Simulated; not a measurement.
**C$_{2}$H$_{5}$AlSi: geometry relaxation**

The run: geometry relaxation of C$_{2}$H$_{5}$AlSi. Method and program: RKS PBE-D4/def2-SVP.

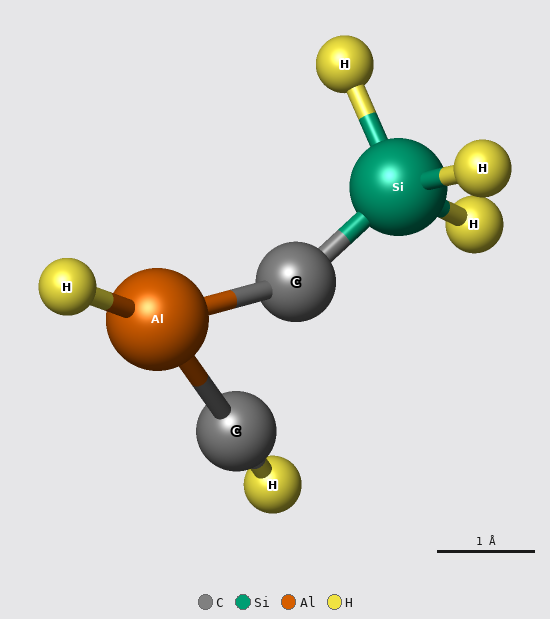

Figure 1. The starting structure (ball-and-stick view, seen at a tilt). Sticks mark near contacts.

Input
```yaml
crystal:
  periodic: [false, false, false]
  atoms:
    - {symbol: C, position_ang: [0.115781, -1.722210, 0.585050]}
    - {symbol: C, position_ang: [-0.028242, -0.040169, 0.073491]}
    - {symbol: Si, position_ang: [0.347428, 0.830385, -1.073053]}
    - {symbol: Al, position_ang: [-0.882638, -0.084323, 1.770638]}
    - {symbol: H, position_ang: [1.039275, 0.131992, -2.097747]}
    - {symbol: H, position_ang: [-0.801976, 1.427395, -1.655161]}
    - {symbol: H, position_ang: [1.173119, 1.903970, -0.646381]}
    - {symbol: H, position_ang: [0.582890, -2.499788, 0.036614]}
    - {symbol: H, position_ang: [-1.656711, 0.600511, 2.965730]}
basis:
  gaussian: {orbitals: def2-SVP}
hamiltonian: {xc: pbe, dispersion: d4}
relax: {f_tol: 0.03, max_steps: 250}
```

Command:
```bash
dft run in.yaml --threads 2 --pin off --events-out ev --progress --plain --max-ram 4352MiB
```

Log
```
Functional definition: PBE
  name "PBE"
  cite "Perdew, Burke & Ernzerhof, Phys. Rev. Lett. 77, 3865 (1996) doi:10.1103/PhysRevLett.77.3865"
  parent pbe
  parameter kappa = 0.804
  parameter beta = 0.06672455060314922
  exchange = pbe_x(kappa = kappa, mu = beta*pi^2/3)
  correlation = pbe_c(beta = beta)
995 factors; their error is unknown
mean field evaluation 1: about -16591.1920 eV, gradient 7.0e1 eV
mean field evaluation 2: about -16476.2466 eV, gradient 1.4e2 eV
mean field evaluation 4: about -16592.0774 eV, gradient 6.6e1 eV
mean field evaluation 8: about -16605.4277 eV, gradient 1.8e-1 eV
mean field evaluation 16: about -16605.3653 eV, gradient 1.3e-3 eV
mean field -16605.36525086 eV, -610.2359174483 hartree, gradient 1.8e-5 eV, S^2 0.000000; 0 other end points of the search recorded, 0 dependent functions left out
the calculation of the forces begins
reference -16605.36529306 eV, -610.2359189990 hartree; 22, 22 occupied and 67, 67 virtual orbitals, 995 factors
relax step   1: F+E_penalty+E_count = -16605.56523343 eV  Δ(F+E_penalty+E_count) = +0.000e0 eV  max|allowed force component| = 1.497e1 eV/Å  Δτ_max = 0.0000 Å  (29 SCF iters, accepted)
these checks for a lower state are left out or cut short: starts, cluster_reference, orbital_swaps, neighbouring_geometries, increment
995 factors; their error is unknown
mean field -16609.21337647 eV, -610.3773334561 hartree, gradient 1.9e-5 eV, S^2 0.000000; 0 other end points of the search recorded, 0 dependent functions left out
the calculation of the forces begins
reference -16609.21341803 eV, -610.3773349832 hartree; 22, 22 occupied and 67, 67 virtual orbitals, 995 factors
relax step   2: F+E_penalty+E_count = -16609.41327782 eV  Δ(F+E_penalty+E_count) = -3.848e0 eV  max|allowed force component| = 7.407e0 eV/Å  Δτ_max = 0.1922 Å  (35 SCF iters, accepted)
these checks for a lower state are left out or cut short: starts, cluster_reference, orbital_swaps, neighbouring_geometries, increment
995 factors; their error is unknown
mean field evaluation 32: about -16610.0694 eV, gradient 3.5e-4 eV
mean field -16610.06939328 eV, -610.4087914935 hartree, gradient 1.1e-5 eV, S^2 0.000000; 0 other end points of the search recorded, 0 dependent functions left out
the calculation of the forces begins
reference -16610.06943473 eV, -610.4087930168 hartree; 22, 22 occupied and 67, 67 virtual orbitals, 995 factors
relax step   3: F+E_penalty+E_count = -16610.26755854 eV  Δ(F+E_penalty+E_count) = -8.543e-1 eV  max|allowed force component| = 3.893e0 eV/Å  Δτ_max = 0.1998 Å  (28 SCF iters, accepted)
these checks for a lower state are left out or cut short: starts, cluster_reference, orbital_swaps, neighbouring_geometries, increment
995 factors; their error is unknown
mean field -16610.46794778 eV, -610.4234381013 hartree, gradient 7.3e-6 eV, S^2 0.000000; 0 other end points of the search recorded, 0 dependent functions left out
the calculation of the forces begins
reference -16610.46798930 eV, -610.4234396272 hartree; 22, 22 occupied and 67, 67 virtual orbitals, 995 factors
relax step   4: F+E_penalty+E_count = -16610.65971191 eV  Δ(F+E_penalty+E_count) = -3.922e-1 eV  max|allowed force component| = 8.849e-1 eV/Å  Δτ_max = 0.1804 Å  (36 SCF iters, accepted)
these checks for a lower state are left out or cut short: starts, cluster_reference, orbital_swaps, neighbouring_geometries, increment
995 factors; their error is unknown
mean field -16610.49810202 eV, -610.4245462491 hartree, gradient 1.4e-5 eV, S^2 0.000000; 0 other end points of the search recorded, 0 dependent functions left out
the calculation of the forces begins
reference -16610.49814377 eV, -610.4245477834 hartree; 22, 22 occupied and 67, 67 virtual orbitals, 995 factors
relax step   5: F+E_penalty+E_count = -16610.69135512 eV  Δ(F+E_penalty+E_count) = -3.164e-2 eV  max|allowed force component| = 6.513e-1 eV/Å  Δτ_max = 0.1987 Å  (28 SCF iters, accepted)
these checks for a lower state are left out or cut short: starts, cluster_reference, orbital_swaps, neighbouring_geometries, increment
995 factors; their error is unknown
mean field -16610.52793409 eV, -610.4256425577 hartree, gradient 7.6e-6 eV, S^2 0.000000; 0 other end points of the search recorded, 0 dependent functions left out
the calculation of the forces begins
reference -16610.52797573 eV, -610.4256440878 hartree; 22, 22 occupied and 67, 67 virtual orbitals, 995 factors
relax step   6: F+E_penalty+E_count = -16610.72166450 eV  Δ(F+E_penalty+E_count) = -3.031e-2 eV  max|allowed force component| = 1.354e-1 eV/Å  Δτ_max = 0.0568 Å  (29 SCF iters, accepted)
these checks for a lower state are left out or cut short: starts, cluster_reference, orbital_swaps, neighbouring_geometries, increment
995 factors; their error is unknown
mean field evaluation 64: about -16610.5306 eV, gradient 7.0e-6 eV
mean field -16610.53063097 eV, -610.4257416660 hartree, gradient 7.0e-6 eV, S^2 0.000000; 0 other end points of the search recorded, 0 dependent functions left out
the calculation of the forces begins
reference -16610.53067269 eV, -610.4257431993 hartree; 22, 22 occupied and 67, 67 virtual orbitals, 995 factors
relax step   7: F+E_penalty+E_count = -16610.72427950 eV  Δ(F+E_penalty+E_count) = -2.615e-3 eV  max|allowed force component| = 4.836e-2 eV/Å  Δτ_max = 0.0232 Å  (29 SCF iters, accepted)
these checks for a lower state are left out or cut short: starts, cluster_reference, orbital_swaps, neighbouring_geometries, increment
995 factors; their error is unknown
mean field -16610.53097774 eV, -610.4257544096 hartree, gradient 7.0e-6 eV, S^2 0.000000; 0 other end points of the search recorded, 0 dependent functions left out
the calculation of the forces begins
reference -16610.53101946 eV, -610.4257559427 hartree; 22, 22 occupied and 67, 67 virtual orbitals, 995 factors
relax step   8: F+E_penalty+E_count = -16610.72470284 eV  Δ(F+E_penalty+E_count) = -4.233e-4 eV  max|allowed force component| = 1.683e-2 eV/Å  Δτ_max = 0.0141 Å  (31 SCF iters, accepted)
```

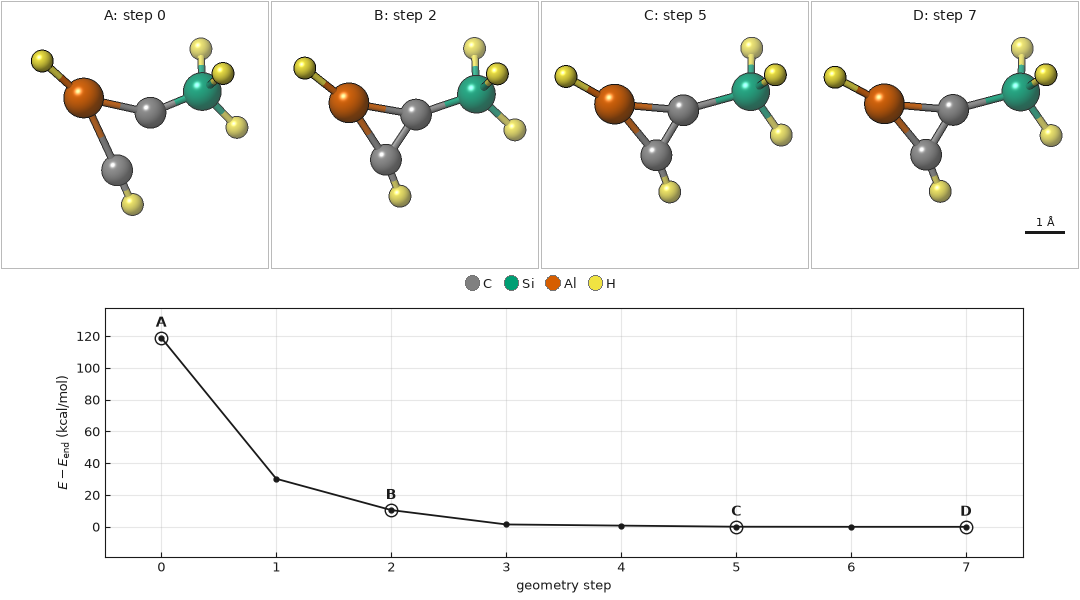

Figure 2. Frames of the relaxation (ball-and-stick view, seen at a tilt) above the curves, on which the letters mark them (the first geometry is step 0 here and step 1 in the log).

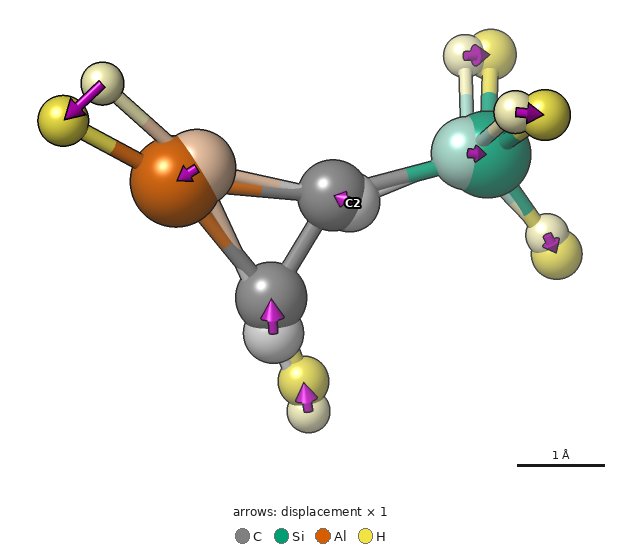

Figure 3. Start (faint) and end (solid) with the displacements as pink arrows, at true length (ball-and-stick view, seen at a tilt). The two geometries are laid on each other by the best rigid fit. After 7 geometry steps the energy has fallen by 119.0 kcal/mol. Largest force component: 15 eV/Å at the start, 0.017 eV/Å at the end. H9 moves most after the best rigid fit: 0.62 Å. Largest moves by element: H 0.62 Å, C 0.43 Å, Al 0.29 Å, Si 0.23 Å. Distances before and after: C2–Si3 1.488 → 1.871 Å, C1–Al4 2.255 → 1.873 Å, C1–C2 1.764 → 1.386 Å, Si3–H5 1.420 → 1.510 Å. Among the angles that change: Al4–C1–H8 179.4° → 163.0°, Si3–C2–Al4 144.6° → 159.7°, C1–Al4–C2 49.3° → 43.1°. (Atoms are counted from 1 in the order of the input.)

```
995 factors; their error is unknown
mean field -16610.53097774 eV, -610.4257544096 hartree, gradient 9.0e-6 eV, S^2 0.000000; 1 other end points of the search recorded, 0 dependent functions left out
the calculation of the forces begins
reference -16610.53101946 eV, -610.4257559427 hartree; 22, 22 occupied and 67, 67 virtual orbitals, 995 factors
Total energy: -16610.72474456 eV, -610.4328752089 hartree
Atom 0 at    -0.029053    -1.331612     0.686925 Å, force    -0.002725     0.004708    -0.000028 eV/Å
Atom 1 at    -0.132157    -0.015132     0.264457 Å, force    -0.003807     0.000799     0.013089 eV/Å
Atom 2 at     0.441582     0.874289    -1.278682 Å, force    -0.001956    -0.002499     0.001653 eV/Å
Atom 3 at    -0.930182    -0.297903     1.963190 Å, force     0.006056     0.007382    -0.016833 eV/Å
Atom 4 at     1.154587    -0.044570    -2.242198 Å, force    -0.000161    -0.002207     0.001606 eV/Å
Atom 5 at    -0.742595     1.483413    -1.983424 Å, force    -0.000218     0.000788     0.000096 eV/Å
Atom 6 at     1.377036     1.993434    -0.901293 Å, force    -0.000297     0.000576     0.000507 eV/Å
Atom 7 at     0.448167    -2.177572     0.152570 Å, force     0.003073    -0.006096    -0.001926 eV/Å
Atom 8 at    -1.698458     0.063415     3.297637 Å, force     0.000035    -0.003450     0.001835 eV/Å
Dipole moment:    -0.118348    -0.038133     0.250399 e Å
```

Trajectory as extended XYZ (Å, eV, eV/Å), 8 frames, from step=1 to step=8
```
9
Properties=species:S:1:pos:R:3:forces:R:3 step=1 energy=-16605.56523
C     0.1158   -1.7222    0.5850   -2.8976   8.4555   1.6914
C    -0.0282   -0.0402    0.0735   -4.0190 -14.9659  14.9356
Si    0.3474    0.8304   -1.0731    4.0880   8.1569 -11.8566
Al   -0.8826   -0.0843    1.7706    1.3528  -2.2839  -1.5774
H     1.0393    0.1320   -2.0977    1.0223  -0.7445  -1.6499
H    -0.8020    1.4274   -1.6552   -1.5751   0.9627  -0.9078
H     1.1731    1.9040   -0.6464    1.1638   1.6232   0.4914
H     0.5829   -2.4998    0.0366    0.9136  -1.0642  -1.2887
H    -1.6567    0.6005    2.9657   -0.0487  -0.1400   0.1619
9
Properties=species:S:1:pos:R:3:forces:R:3 step=2 energy=-16609.41328
C     0.0362   -1.5685    0.6687   -0.7939   4.7216  -0.6715
C    -0.0314   -0.1474    0.1304   -1.7119  -7.4074   6.8509
Si    0.3780    0.8066   -1.1218    1.7804   3.7428  -5.2549
Al   -0.8685   -0.2166    1.8052    0.4282  -1.0070  -0.3657
H     1.0965    0.1120   -2.2005    0.4301  -0.2543  -0.7221
H    -0.8190    1.4517   -1.7034   -0.5258   0.2137  -0.2832
H     1.2103    1.9413   -0.6669    0.4126   0.4399   0.1961
H     0.5332   -2.3543    0.0654   -0.0687  -0.1823   0.2206
H    -1.6464    0.5230    2.9821    0.0491  -0.2669   0.0299
9
Properties=species:S:1:pos:R:3:forces:R:3 step=3 energy=-16610.26756
C     0.0115   -1.4591    0.6673   -0.6344   2.4362   0.0940
C    -0.0591   -0.1148    0.1732   -0.9158  -3.8931   3.6333
Si    0.4158    0.7886   -1.1874    1.0334   2.3778  -3.1470
Al   -0.8897   -0.2376    1.8603    0.2238  -0.5874  -0.1698
H     1.1475    0.1194   -2.3043    0.1593  -0.2705  -0.1865
H    -0.7904    1.4461   -1.7677   -0.3166   0.0809  -0.2247
H     1.2474    1.9380   -0.7281    0.3080   0.2333   0.0919
H     0.4820   -2.3034    0.1381    0.0514  -0.2094   0.0023
H    -1.6760    0.3705    3.1079    0.0909  -0.1678  -0.0934
9
Properties=species:S:1:pos:R:3:forces:R:3 step=4 energy=-16610.65971
C    -0.0547   -1.4356    0.7121    0.4345  -0.1635  -0.1561
C    -0.0970   -0.1522    0.2111   -0.1062   0.8818  -0.2901
Si    0.4386    0.9016   -1.2879   -0.0494  -0.8849   0.4608
Al   -0.9097   -0.3056    1.9220   -0.2217   0.2237   0.1378
H     1.1638    0.0945   -2.3316    0.0563   0.0124  -0.1067
H    -0.7652    1.5218   -1.9126   -0.2311   0.0594  -0.0670
H     1.3270    2.0105   -0.8350    0.1508   0.1460   0.1434
H     0.4612   -2.3083    0.2721   -0.0784  -0.1833  -0.0950
H    -1.6751    0.2210    3.2089    0.0451  -0.0916  -0.0272
9
Properties=species:S:1:pos:R:3:forces:R:3 step=5 energy=-16610.69135
C    -0.0261   -1.3138    0.6739   -0.2924   0.1831   0.4756
C    -0.1587    0.0150    0.2891    0.4285  -0.3139  -0.6513
Si    0.4548    0.8533   -1.2968   -0.2982   0.2931   0.4262
Al   -0.9413   -0.3074    1.9820    0.1399  -0.1739  -0.1860
H     1.1701   -0.0299   -2.2858   -0.0079  -0.1360   0.0818
H    -0.7380    1.4740   -1.9795    0.0408  -0.0040  -0.0656
H     1.3788    1.9764   -0.8967    0.0275  -0.0126  -0.0669
H     0.4507   -2.1735    0.1602    0.0121   0.1347  -0.0913
H    -1.7014    0.0537    3.3128   -0.0503   0.0295   0.0775
9
Properties=species:S:1:pos:R:3:forces:R:3 step=6 energy=-16610.72166
C    -0.0139   -1.3375    0.6853   -0.1354  -0.0033   0.0298
C    -0.1275   -0.0226    0.2604    0.0285  -0.0243   0.0206
Si    0.4367    0.8816   -1.2767    0.0086  -0.0527   0.0051
Al   -0.9255   -0.3041    1.9590    0.0523   0.0007  -0.0434
H     1.1541   -0.0305   -2.2414    0.0130  -0.0043  -0.0289
H    -0.7567    1.4774   -1.9806    0.0401   0.0273   0.0231
H     1.3776    1.9919   -0.8818   -0.0462   0.0108  -0.0291
H     0.4403   -2.1996    0.1546    0.0499   0.0642   0.0005
H    -1.6964    0.0912    3.2806   -0.0108  -0.0184   0.0224
9
Properties=species:S:1:pos:R:3:forces:R:3 step=7 energy=-16610.72428
C    -0.0274   -1.3345    0.6850   -0.0041  -0.0484   0.0282
C    -0.1291   -0.0187    0.2622   -0.0115  -0.0071   0.0206
Si    0.4409    0.8751   -1.2783    0.0065   0.0069  -0.0103
Al   -0.9282   -0.3008    1.9617   -0.0071   0.0263   0.0017
H     1.1554   -0.0361   -2.2461    0.0079  -0.0170  -0.0100
H    -0.7437    1.4847   -1.9807   -0.0112   0.0026  -0.0003
H     1.3740    1.9947   -0.8988    0.0060   0.0094   0.0067
H     0.4462   -2.1895    0.1598   -0.0035   0.0427  -0.0111
H    -1.6990    0.0728    3.2943    0.0171  -0.0155  -0.0255
9
Properties=species:S:1:pos:R:3:forces:R:3 step=8 energy=-16610.72470
C    -0.0291   -1.3316    0.6869   -0.0027   0.0047   0.0000
C    -0.1322   -0.0151    0.2645   -0.0038   0.0008   0.0131
Si    0.4416    0.8743   -1.2787   -0.0020  -0.0025   0.0017
Al   -0.9302   -0.2979    1.9632    0.0061   0.0074  -0.0168
H     1.1546   -0.0446   -2.2422   -0.0002  -0.0022   0.0016
H    -0.7426    1.4834   -1.9834   -0.0002   0.0008   0.0001
H     1.3770    1.9934   -0.9013   -0.0003   0.0006   0.0005
H     0.4482   -2.1776    0.1526    0.0031  -0.0061  -0.0019
H    -1.6985    0.0634    3.2976    0.0000  -0.0034   0.0018
```

Summary

- outcome: converged
- total energy: −16610.7247 eV
- mean-field energy: −16610.5310 eV
- dispersion energy: −0.1937 eV
- SCF solution under orbital rotations: stable
- largest force (length of the vector) at the end: 0.019 eV/Å
- dipole moment: 1.34 D
- hardware: 2 threads of Arm Neoverse V1, 23 GiB of memory available, shared host
- wall time: 15 s (CPU time 28 s)
- peak memory: 0.12 GiB
